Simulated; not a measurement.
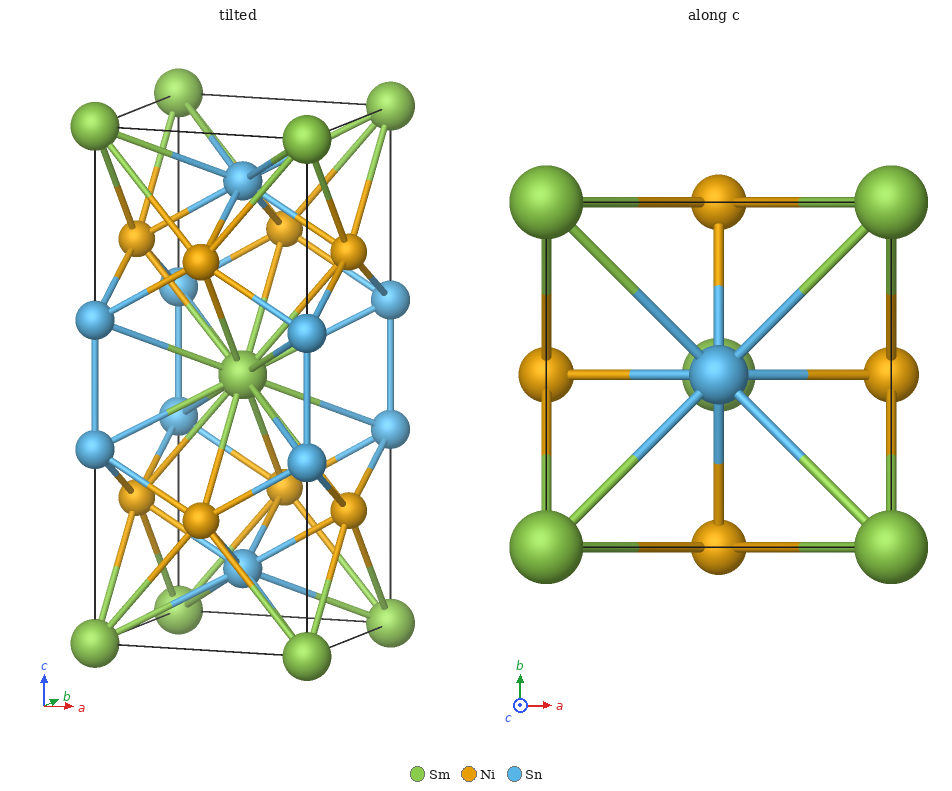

Figure: ball-and-stick view slightly off an axis and along the c axis. The conventional unit cell is drawn as a box. Cell: a = 4.448 Å, b = 4.448 Å, c = 10.221 Å, α = 90.00°, β = 90.00°, γ = 90.00°.

Explain the picture.

The stoichiometry is SmNi2Sn2. The atoms follow space group I4/mmm (No. 139); the Bravais lattice is body-centred tetragonal. The structure type is ThCr₂Si₂ type. Counting shared atoms by their share gives 2 Sm, 4 Ni, 4 Sn, or 10 atoms. With all contacts inside bonding distance counted, the coordination numbers are Sm 16, Ni 8 and Sn 9.

About the cell: it is a structure as deposited in the Crystallography Open Database, scaled to 104.0 % of the listed volume, and it is unrelaxed. A calculation with the program used it as input.

At this level of theory the cell isn't at rest (forces up to 3.0 eV/Å), so its distances can differ from those at equilibrium, the more so the softer the solid.

Cost: the run behind this (5 atoms in its input) needed 64 s on 2 threads (processor not recorded). The program was a development build.
